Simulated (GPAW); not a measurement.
# Neighbours in AuTe₂, shell by shell

Calaverite (AuTe₂) in the monoclinic space group C2/m, a = 7.134 Å, b = 4.117 Å, c = 5.048 Å and β = 90.0°. The picture shows the structure after relaxing cell and atoms with LDA in GPAW.

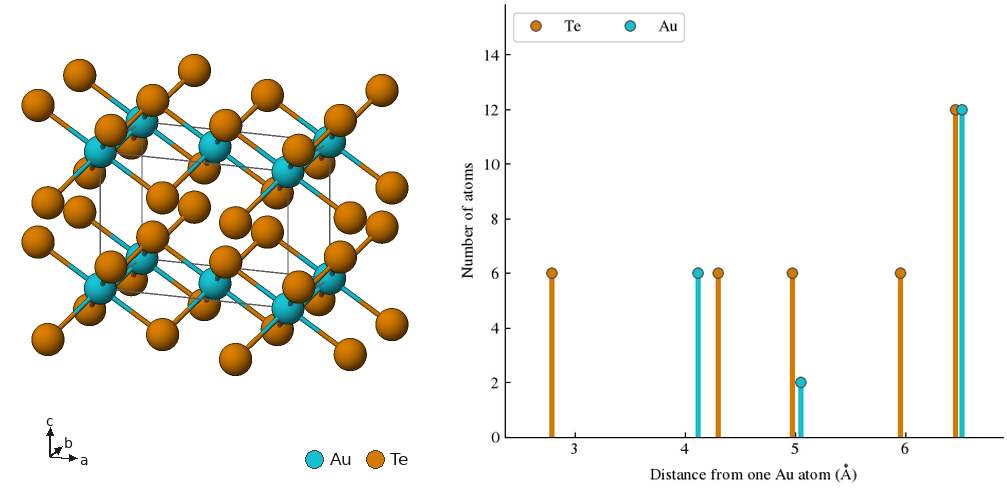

Counting outward from one Au, the atoms come in shells: 6 Te at 2.79 Å, 6 Au at 4.12 Å, 6 Te at 4.30 Å and 6 Te at 4.97 Å. These are the distances at which a pair distribution function of the crystal peaks. The nearest other Au atoms lie 4.12 Å away, 1.48 times as far as the first shell.

| distance (Å) | element | atoms |
| --- | --- | --- |
| 2.791 | Te | 6 |
| 4.118 | Au | 6 |
| 4.302 | Te | 6 |
| 4.975 | Te | 6 |
| 5.048 | Au | 2 |
| 5.955 | Te | 6 |
| 6.458 | Te | 12 |
| 6.514 | Au | 12 |

The relaxed cell's volume is 7.7 % smaller than the measured one.

Run time: 7.6 min on 4 MPI ranks of Arm Neoverse V2, shared host (GPAW, relaxation, LDA, Te2Au, 3 atoms, k-mesh 9×9×7, cutoff 700 eV).
